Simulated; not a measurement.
# H₂S (triplet): correlated methods under varied settings at distance H1–H2 along a hydrogen transfer = 0.693 Å

Aim: run H₂S (triplet) at one geometry under a spread of methods and options, and see what each costs and gives.

Method: the settings change from run to run; program: unnamed code, Gaussian basis.

5 further runs of the same task are left out: 4 that didn't finish, 1 set aside as unsound or not needed.

### Step 1. The system

The geometry derives from fragments relaxed apart (PBE0/def2-TZVP) and kept rigid, so it is no stationary point. A hydrogen atom is moved between rigid fragments.

3 atoms, charge 0, spin multiplicity 3.

Atoms are counted from 1 here; the program's logs count them from 0.

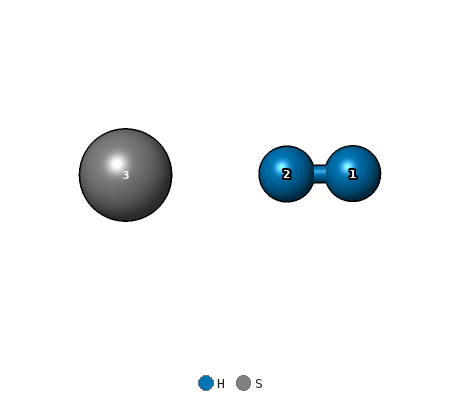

The structure; hydrogen blue, sulfur grey; atoms are numbered from 1 in the order of the file.

### Step 2. CCSD on UHF/cc-pVTZ

in.yaml

```yaml
crystal:
  periodic: [false, false, false]
  atoms:
    - {symbol: H, position_ang: [0.000000, 0.000000, -1.028333]}
    - {symbol: H, position_ang: [0.000000, 0.000000, -0.335333]}
    - {symbol: S, position_ang: [0.000000, 0.000000, 1.363667]}
basis:
  gaussian: {orbitals: cc-pVTZ, fitting: {mean_field: def2-universal-jkfit}}
magnetization: {spin_polarized: true, initial_magnetization: 2}
hamiltonian: {pseudopotentials: {relativity: scalar}}
correlation: {method: ccsd, electrons: outside_noble_gas, diis_vectors: 4}
```

Command:

```sh
$ dft run in.yaml --threads 1 --pin off --events-out ev --progress --plain --max-ram 2393MiB
```

Output:

```text
Functional definition: HF
  name "HF"
  cite "Fock, Z. Phys. 61, 126 (1930) doi:10.1007/BF01340294"
  parent pbe
  exchange = exact_x
  correlation = 0
164 factors; integrals over basis functions are off by at most 9.4e-1 eV
mean field evaluation 1: about -10872.1120 eV, gradient 7.1e0 eV
mean field evaluation 2: about -10872.6070 eV, gradient 2.6e0 eV
mean field evaluation 4: about -10872.6971 eV, gradient 2.5e-1 eV
mean field evaluation 8: about -10872.6070 eV, gradient 2.6e0 eV
mean field evaluation 16: about -10871.8828 eV, gradient 6.2e-1 eV
mean field evaluation 32: about -10872.0599 eV, gradient 5.4e0 eV
mean field evaluation 64: about -10872.6971 eV, gradient 2.5e-1 eV
mean field -10872.69813889 eV, -399.5642868248 hartree, gradient 2.5e-6 eV, S^2 2.019170; 9 other end points of the search recorded, 0 dependent functions left out
determinant -10872.69813889 eV, -399.5642868248 hartree, with singles and doubles -10877.86798323 eV, -399.7542750999 hartree
determinant -10871.88660737 eV, -399.5344635913 hartree, with singles and doubles -10877.04388034 eV, -399.7239898773 hartree
5 core orbitals not correlated: weight in the atoms' cores, before any rotation towards them, 1.000 or more for the frozen orbitals, at most 0.000 for the correlated occupied ones
reference -10872.69813889 eV, -399.5642868248 hartree; 5, 3 occupied and 52, 54 virtual orbitals, 164 factors
second order -4.31706089 eV of doubles, -0.00000000 eV of singles
cycle   1  -5.12161560 eV  change   -2.8e-1 eV  update   1.3e-2
cycle   2  -5.12701363 eV  change   -5.4e-3 eV  update   3.0e-3
cycle   3  -5.12863486 eV  change   -1.6e-3 eV  update   9.8e-4
cycle   4  -5.12900786 eV  change   -3.7e-4 eV  update   3.5e-4
cycle   5  -5.12909948 eV  change   -9.2e-5 eV  update   1.4e-4
cycle   6  -5.12911689 eV  change   -1.7e-5 eV  update   5.8e-5
cycle   7  -5.12911756 eV  change   -6.7e-7 eV  update   1.4e-5
cycle   8  -5.12911441 eV  change    3.1e-6 eV  update   4.3e-6
Total energy: -10877.82725330 eV, -399.7527783027 hartree
Relativity: scalar
```

Wall time 1.4 s (1 thread of Arm Neoverse V1, shared host).

From the report: ⟨S²⟩ of the determinant 2.019 (pure triplet: 2.00); correlation -5.1291 eV; T1 0.011; largest double amplitude 0.05.

### Step 3. HF/def2-mTZVP

in.yaml

```yaml
crystal:
  periodic: [false, false, false]
  atoms:
    - {symbol: H, position_ang: [0.000000, 0.000000, -1.028333]}
    - {symbol: H, position_ang: [0.000000, 0.000000, -0.335333]}
    - {symbol: S, position_ang: [0.000000, 0.000000, 1.363667]}
basis:
  gaussian: {orbitals: def2-mTZVP}
magnetization: {spin_polarized: false, initial_magnetization: 2}
hamiltonian: {xc: hf}
scf: {lower_state_search: off}
output: {forces: true, orbitals: {seedname: orbitals}}
```

The command is unchanged.

Output:

```text
Functional definition: HF
  name "HF"
  cite "Fock, Z. Phys. 61, 126 (1930) doi:10.1007/BF01340294"
  parent pbe
  exchange = exact_x
  correlation = 0
these checks for a lower state are left out or cut short: stability, starts, cluster_reference, orbital_swaps, neighbouring_geometries, increment
266 factors; integrals over basis functions are off by at most 1.6e-3 eV
mean field evaluation 1: about -10845.4500 eV, gradient 7.3e0 eV
mean field evaluation 2: about -10845.4486 eV, gradient 7.3e0 eV
mean field evaluation 4: about -10845.9784 eV, gradient 7.4e-1 eV
mean field evaluation 8: about -10845.9865 eV, gradient 1.4e-3 eV
mean field -10845.98646776 eV, -398.5826510166 hartree, gradient 2.8e-6 eV, S^2 2.000000; 0 other end points of the search recorded, 0 dependent functions left out
the calculation of the forces begins
reference -10845.98646776 eV, -398.5826510166 hartree; 10, 8 occupied and 18, 20 virtual orbitals, 266 factors
Total energy: -10845.98646776 eV, -398.5826510166 hartree
Atom 0 at     0.000000     0.000000    -1.028333 Å, force    -0.000000    -0.000000    -2.773958 eV/Å
Atom 1 at     0.000000     0.000000    -0.335333 Å, force     0.000000     0.000000    -0.094443 eV/Å
Atom 2 at     0.000000     0.000000     1.363667 Å, force    -0.000000    -0.000000     2.868400 eV/Å
Dipole moment:     0.000000     0.000000    -0.104632 e Å
Checks for a lower state left out: stability, starts, cluster_reference, orbital_swaps, neighbouring_geometries, increment
```

Wall time 0.12 s (1 thread of Arm Neoverse V1, shared host).

### Step 4. NEVPT2(2,7)/cc-pVDZ

in.yaml

```yaml
crystal:
  periodic: [false, false, false]
  atoms:
    - {symbol: H, position_ang: [0.000000, 0.000000, -1.028333]}
    - {symbol: H, position_ang: [0.000000, 0.000000, -0.335333]}
    - {symbol: S, position_ang: [0.000000, 0.000000, 1.363667]}
basis:
  gaussian: {orbitals: cc-pVDZ}
magnetization: {spin_polarized: false, initial_magnetization: 2}
correlation: {method: sc_nevpt2, electrons: outside_noble_gas, active_space: {window: {electrons: 2, orbitals: 7}, states: [{multiplicity: 3, weights: [0.5, 1]}], root: 1}}
```

Launched as before.

Output:

```text
Functional definition: HF
  name "HF"
  cite "Fock, Z. Phys. 61, 126 (1930) doi:10.1007/BF01340294"
  parent pbe
  exchange = exact_x
  correlation = 0
474 factors; integrals over basis functions are off by at most 1.7e-7 eV
mean field evaluation 1: about -10845.4168 eV, gradient 7.1e0 eV
mean field evaluation 2: about -10845.4171 eV, gradient 7.1e0 eV
mean field evaluation 4: about -10845.9014 eV, gradient 6.9e-1 eV
mean field evaluation 8: about -10845.9097 eV, gradient 1.5e-3 eV
mean field evaluation 16: about -10845.9097 eV, gradient 7.6e-7 eV
mean field evaluation 32: about -10845.2212 eV, gradient 5.3e-1 eV
mean field evaluation 64: about -10845.1559 eV, gradient 1.4e-6 eV
mean field -10845.90974699 eV, -398.5798315803 hartree, gradient 8.7e-6 eV, S^2 2.000000; 9 other end points of the search recorded, 0 dependent functions left out
reference -10845.90974699 eV, -398.5798315803 hartree; 10, 8 occupied and 18, 20 virtual orbitals, 474 factors
state -10845.64211931 eV, -398.5699964445 hartree
state -10835.03277444 eV, -398.1801102116 hartree
state -10845.64211931 eV, -398.5699964445 hartree; corrected -10849.19167745 eV, -398.7004403001 hartree
state -10835.03277444 eV, -398.1801102116 hartree; corrected -10838.59907385 eV, -398.3111692977 hartree
Total energy: -10838.59907385 eV, -398.3111692977 hartree
```

Wall time 1.6 s (1 thread of Arm Neoverse V1, shared host).

From the report: 24 determinants; active occupations (of the averaged states) 1.00, 0.66, 0.33, 0.00, 0.00, 0.00, 0.00.

### Step 5. CCSDT on UHF/STO-3G

in.yaml

```yaml
crystal:
  periodic: [false, false, false]
  atoms:
    - {symbol: H, position_ang: [0.000000, 0.000000, -1.028333]}
    - {symbol: H, position_ang: [0.000000, 0.000000, -0.335333]}
    - {symbol: S, position_ang: [0.000000, 0.000000, 1.363667]}
basis:
  gaussian: {orbitals: STO-3G}
magnetization: {spin_polarized: true, initial_magnetization: 2}
correlation: {method: ccsdt, electrons: outside_noble_gas, diis_vectors: 1}
output: {forces: true}
```

Same command.

Output:

```text
Functional definition: HF
  name "HF"
  cite "Fock, Z. Phys. 61, 126 (1930) doi:10.1007/BF01340294"
  parent pbe
  exchange = exact_x
  correlation = 0
158 factors; integrals over basis functions are off by at most 8.0e-8 eV
mean field evaluation 1: about -10726.7542 eV, gradient 5.0e0 eV
mean field evaluation 2: about -10726.7730 eV, gradient 5.0e0 eV
mean field evaluation 4: about -10727.1015 eV, gradient 1.9e-1 eV
mean field evaluation 8: about -10727.1018 eV, gradient 6.9e-4 eV
mean field evaluation 16: about -10727.1018 eV, gradient 1.6e-3 eV
mean field evaluation 32: about -10726.8861 eV, gradient 1.4e0 eV
mean field evaluation 64: about -10727.1022 eV, gradient 1.2e-2 eV
mean field -10727.10176210 eV, -394.2137186666 hartree, gradient 2.4e-6 eV, S^2 2.004195; 8 other end points of the search recorded, 0 dependent functions left out
determinant -10727.10176210 eV, -394.2137186666 hartree, with singles and doubles -10727.60220964 eV, -394.2321097745 hartree
determinant -10726.73678519 eV, -394.2003060124 hartree, with singles and doubles -10727.18934028 eV, -394.2169371051 hartree
determinant -10727.10176210 eV, -394.2137186666 hartree, with singles and doubles -10727.60221079 eV, -394.2321098166 hartree
determinant -10726.73678519 eV, -394.2003060124 hartree, with singles and doubles -10727.18933424 eV, -394.2169368834 hartree
5 core orbitals not correlated: weight in the atoms' cores, before any rotation towards them, 1.000 or more for the frozen orbitals, at most 0.000 for the correlated occupied ones
reference -10727.10176210 eV, -394.2137186666 hartree; 5, 3 occupied and 1, 3 virtual orbitals, 158 factors
second order -0.32826139 eV of doubles, -0.00000000 eV of singles
cycle   1  -0.43823125 eV  change   -1.1e-1 eV  update   2.4e-2
cycle   2  -0.49872975 eV  change   -6.0e-2 eV  update   9.4e-3
cycle   3  -0.50066818 eV  change   -1.9e-3 eV  update   2.1e-3
cycle   4  -0.50111964 eV  change   -4.5e-4 eV  update   1.0e-3
cycle   5  -0.50081069 eV  change    3.1e-4 eV  update   2.6e-4
cycle   6  -0.50062316 eV  change    1.9e-4 eV  update   1.3e-4
cycle   7  -0.50061653 eV  change    6.6e-6 eV  update   3.2e-5
cycle   8  -0.50060838 eV  change    8.2e-6 eV  update   1.5e-5
cycle   9  -0.50060386 eV  change    4.5e-6 eV  update   6.6e-6
cycle  10  -0.50059923 eV  change    4.6e-6 eV  update   3.8e-6
cycle  11  -0.50059901 eV  change    2.2e-7 eV  update   1.1e-6
cycle  12  -0.50059926 eV  change   -2.5e-7 eV  update   5.0e-7
cycle  13  -0.50059947 eV  change   -2.1e-7 eV  update   1.9e-7
the calculation of the forces begins
Total energy: -10727.60236157 eV, -394.2321153577 hartree
Atom 0 at     0.000000     0.000000    -1.028333 Å, force     0.000000    -0.000000    -3.733427 eV/Å
Atom 1 at     0.000000     0.000000    -0.335333 Å, force     0.000000     0.000000     0.647158 eV/Å
Atom 2 at     0.000000     0.000000     1.363667 Å, force     0.000000    -0.000000     3.086270 eV/Å
Dipole moment:     0.000000    -0.000000     0.047706 e Å
```

It took 0.54 s on 1 thread of Arm Neoverse V1, shared host.

From the report: ⟨S²⟩ of the determinant 2.004 (pure triplet: 2.00); correlation -0.5006 eV; T1 0.002; largest double amplitude 0.06.

### Step 6. CCSD on ROHF/6-31G*

in.yaml

```yaml
crystal:
  periodic: [false, false, false]
  atoms:
    - {symbol: H, position_ang: [0.000000, 0.000000, -1.028333]}
    - {symbol: H, position_ang: [0.000000, 0.000000, -0.335333]}
    - {symbol: S, position_ang: [0.000000, 0.000000, 1.363667]}
basis:
  gaussian: {orbitals: "6-31G*"}
magnetization: {spin_polarized: false, initial_magnetization: 2}
correlation: {method: ccsd, electrons: outside_noble_gas}
```

Launched as before.

Output:

```text
Functional definition: HF
  name "HF"
  cite "Fock, Z. Phys. 61, 126 (1930) doi:10.1007/BF01340294"
  parent pbe
  exchange = exact_x
  correlation = 0
230 factors; integrals over basis functions are off by at most 1.0e-3 eV
mean field evaluation 1: about -10844.7995 eV, gradient 7.3e0 eV
mean field evaluation 2: about -10844.8083 eV, gradient 7.3e0 eV
mean field evaluation 4: about -10845.3125 eV, gradient 7.3e-1 eV
mean field evaluation 8: about -10845.3225 eV, gradient 2.3e-1 eV
mean field evaluation 16: about -10845.2460 eV, gradient 2.0e0 eV
mean field evaluation 32: about -10844.5445 eV, gradient 6.5e-2 eV
mean field evaluation 64: about -10844.9123 eV, gradient 2.3e0 eV
mean field evaluation 96: about -10844.5398 eV, gradient 7.7e-1 eV
mean field evaluation 128: about -10844.7712 eV, gradient 7.7e0 eV
mean field -10845.32329942 eV, -398.5582800296 hartree, gradient 1.7e-6 eV, S^2 2.000000; 9 other end points of the search recorded, 0 dependent functions left out
mean field evaluation 160: about -10845.4743 eV, gradient 3.1e-1 eV
mean field evaluation 192: about -10844.6604 eV, gradient 3.4e-1 eV
determinant -10845.32329942 eV, -398.5582800296 hartree, with singles and doubles -10848.82653097 eV, -398.6870214142 hartree
determinant -10844.54449631 eV, -398.5296595430 hartree, with singles and doubles -10847.97171709 eV, -398.6556075836 hartree
5 core orbitals not correlated: weight in the atoms' cores, before any rotation towards them, 1.000 or more for the frozen orbitals, at most 0.000 for the correlated occupied ones
reference -10845.32329942 eV, -398.5582800296 hartree; 5, 3 occupied and 13, 15 virtual orbitals, 230 factors
second order -2.76803663 eV of doubles, -0.09107021 eV of singles
cycle   1  -3.50323820 eV  change   -6.7e-6 eV  update   1.4e-4
cycle   2  -3.50323695 eV  change    1.3e-6 eV  update   7.7e-5
cycle   3  -3.50322764 eV  change    9.3e-6 eV  update   1.9e-5
cycle   4  -3.50322751 eV  change    1.3e-7 eV  update   7.4e-6
Total energy: -10848.82652693 eV, -398.6870212660 hartree
```

Run time: 0.54 s. Hardware: 1 thread of Arm Neoverse V1, shared host.

From the report: correlation -3.5032 eV; T1 0.018; largest double amplitude 0.05.

### Step 7. NEVPT4(SD)(4,4)/6-31G

in.yaml, as its differences from that of step 6:

```diff
@@ -7,4 +7,4 @@
 basis:
-  gaussian: {orbitals: "6-31G*"}
+  gaussian: {orbitals: 6-31G, point_charges: [{charge: 0.50, position_ang: [4.524, -0.781, 0.408]}]}
 magnetization: {spin_polarized: false, initial_magnetization: 2}
-correlation: {method: ccsd, electrons: outside_noble_gas}
+correlation: {method: fic_nevpt4_sd, electrons: outside_noble_gas, active_space: {window: {electrons: 4, orbitals: 4}, states: [{multiplicity: 3, weights: [0.5, 1, 1]}], root: 1}}
```

The command is unchanged.

Output:

```text
Functional definition: HF
  name "HF"
  cite "Fock, Z. Phys. 61, 126 (1930) doi:10.1007/BF01340294"
  parent pbe
  exchange = exact_x
  correlation = 0
322 factors; integrals over basis functions are off by at most 9.4e-8 eV
mean field evaluation 1: about -10844.7273 eV, gradient 7.3e0 eV
mean field evaluation 2: about -10844.7278 eV, gradient 7.3e0 eV
mean field evaluation 4: about -10845.2553 eV, gradient 5.9e-1 eV
mean field evaluation 8: about -10845.2624 eV, gradient 2.5e-3 eV
mean field evaluation 16: about -10845.2592 eV, gradient 2.6e-1 eV
mean field evaluation 32: about -10845.2013 eV, gradient 2.3e-6 eV
mean field -10845.26237880 eV, -398.5560412379 hartree, gradient 2.7e-6 eV, S^2 2.000000; 9 other end points of the search recorded, 0 dependent functions left out
reference -10845.26237880 eV, -398.5560412379 hartree; 10, 8 occupied and 7, 9 virtual orbitals, 322 factors
state -10845.24266619 eV, -398.5553168130 hartree
state -10845.18158731 eV, -398.5530722054 hartree
state -10844.49212465 eV, -398.5277349202 hartree
state -10845.24266619 eV, -398.5553168130 hartree; corrected -10846.66764198 eV, -398.6076837072 hartree
state -10845.18158731 eV, -398.5530722054 hartree; corrected -10846.60547741 eV, -398.6053992016 hartree
state -10844.49212465 eV, -398.5277349202 hartree; corrected -10845.69986732 eV, -398.5721186445 hartree
an earlier search ended where averaged states of different weights were degenerate, so these states were given the mean of their weights and the orbitals were optimised with it; in the result, neighbours among these states lie up to 6.1e-2 eV apart
Total energy: -10846.60547741 eV, -398.6053992016 hartree
```

It took 0.78 s on 1 thread of Arm Neoverse V1, shared host.

From the report: 36 determinants; active occupations (of the averaged states) 1.40, 1.30, 1.30, 0.00.

### Step 8. CASCI(4,7)/def2-SVP

in.yaml

```yaml
crystal:
  periodic: [false, false, false]
  atoms:
    - {symbol: H, position_ang: [0.000000, 0.000000, -1.028333]}
    - {symbol: H, position_ang: [0.000000, 0.000000, -0.335333]}
    - {symbol: S, position_ang: [0.000000, 0.000000, 1.363667]}
basis:
  gaussian: {orbitals: def2-SVP}
magnetization: {spin_polarized: false, initial_magnetization: 2}
correlation: {active_space: {window: {electrons: 4, orbitals: 7}, fixed_orbitals: true, states: [{multiplicity: 3, weights: [0.5, 1, 0.5]}], root: 0}}
scf: {lower_state_search: light}
```

The command is unchanged.

Output:

```text
Functional definition: HF
  name "HF"
  cite "Fock, Z. Phys. 61, 126 (1930) doi:10.1007/BF01340294"
  parent pbe
  exchange = exact_x
  correlation = 0
403 factors; integrals over basis functions are off by at most 9.9e-8 eV
mean field evaluation 1: about -10841.8929 eV, gradient 7.0e0 eV
mean field evaluation 2: about -10841.8931 eV, gradient 7.0e0 eV
mean field evaluation 4: about -10842.3594 eV, gradient 6.6e-1 eV
mean field evaluation 8: about -10842.3665 eV, gradient 1.2e-3 eV
mean field evaluation 16: about -10842.3665 eV, gradient 7.0e-7 eV
mean field evaluation 32: about -10842.0020 eV, gradient 1.3e0 eV
mean field -10842.36650390 eV, -398.4496197982 hartree, gradient 2.6e-6 eV, S^2 2.000000; 9 other end points of the search recorded, 0 dependent functions left out
reference -10842.36650390 eV, -398.4496197982 hartree; 10, 8 occupied and 18, 20 virtual orbitals, 403 factors
state -10842.39154856 eV, -398.4505401726 hartree
state -10842.36013952 eV, -398.4493859116 hartree
state -10841.72271389 eV, -398.4259609519 hartree
Total energy: -10842.39154856 eV, -398.4505401726 hartree
```

It took 0.24 s on 1 thread of Arm Neoverse V1, shared host.

From the report: 110 determinants; active occupations (of the averaged states) 1.50, 1.25, 1.25, 0.00, 0.00, 0.00, 0.00.

### Step 9. NEVPT2(2,4)/def2-mTZVP

in.yaml

```yaml
crystal:
  periodic: [false, false, false]
  atoms:
    - {symbol: H, position_ang: [0.000000, 0.000000, -1.028333]}
    - {symbol: H, position_ang: [0.000000, 0.000000, -0.335333]}
    - {symbol: S, position_ang: [0.000000, 0.000000, 1.363667]}
basis:
  gaussian: {orbitals: def2-mTZVP}
magnetization: {spin_polarized: false, initial_magnetization: 2}
correlation: {method: sc_nevpt2, electrons: all, active_space: {window: {electrons: 2, orbitals: 4}, states: [{multiplicity: 3, weights: [1, 0.5]}]}}
```

Launched as before.

Output:

```text
Functional definition: HF
  name "HF"
  cite "Fock, Z. Phys. 61, 126 (1930) doi:10.1007/BF01340294"
  parent pbe
  exchange = exact_x
  correlation = 0
396 factors; integrals over basis functions are off by at most 1.8e-7 eV
mean field evaluation 1: about -10845.4500 eV, gradient 7.3e0 eV
mean field evaluation 2: about -10845.4486 eV, gradient 7.3e0 eV
mean field evaluation 4: about -10845.9784 eV, gradient 7.4e-1 eV
mean field evaluation 8: about -10845.9865 eV, gradient 1.4e-3 eV
mean field evaluation 16: about -10845.9865 eV, gradient 3.7e-7 eV
mean field evaluation 32: about -10845.2894 eV, gradient 5.5e-1 eV
mean field -10845.98647429 eV, -398.5826512565 hartree, gradient 2.7e-6 eV, S^2 2.000000; 9 other end points of the search recorded, 0 dependent functions left out
reference -10845.98647429 eV, -398.5826512565 hartree; 10, 8 occupied and 18, 20 virtual orbitals, 396 factors
state -10845.84872842 eV, -398.5775891891 hartree
state -10835.61227078 eV, -398.2014063093 hartree
state -10845.84872842 eV, -398.5775891891 hartree; corrected -10850.00404630 eV, -398.7302943046 hartree
state -10835.61227078 eV, -398.2014063093 hartree; corrected -10839.95934496 eV, -398.3611583388 hartree
Total energy: -10846.65581252 eV, -398.6072489827 hartree
```

Run time: 0.93 s. Hardware: 1 thread of Arm Neoverse V1, shared host.

From the report: 8 determinants; active occupations (of the averaged states) 1.00, 0.67, 0.33, 0.00.

### Step 10. The runs in one table

```
                                                                      level         correlated  functions  energy (eV)    time
                                       CCSD on UHF/cc-pVTZ (relativity set)  outside noble gas         62  -10877.8273   1.4 s
                                                              HF/def2-mTZVP                            28  -10845.9865  0.12 s
                         NEVPT2(2,7)/cc-pVDZ (excited root 1 of an average)  outside noble gas         28  -10838.5991   1.6 s
                                                        CCSDT on UHF/STO-3G  outside noble gas         11  -10727.6024  0.54 s
                                                        CCSD on ROHF/6-31G*  outside noble gas         23  -10848.8265  0.54 s
NEVPT4(SD)(4,4)/6-31G (excited root 1 of an average, beside a point charge)  outside noble gas         17  -10846.6055  0.78 s
                            CASCI(4,7)/def2-SVP (lowest root of an average)                            28  -10842.3915  0.24 s
                            NEVPT2(2,4)/def2-mTZVP (mean of several states)                all         28  -10846.6558  0.93 s
```

### Step 11. Summary of results

| quantity | value |
| --- | --- |
| runs | 8 |
| quickest | HF/def2-mTZVP, 0.12 s |
| slowest | NEVPT2(2,7)/cc-pVDZ (excited root 1 of an average), 1.6 s |

**Reading.** Total energies in different bases, with other cores or another treatment of relativity can't be set against each other. NEVPT2(2,7)/cc-pVDZ (excited root 1 of an average) took 13 times as long as HF/def2-mTZVP; the jobs differ in more than the method.
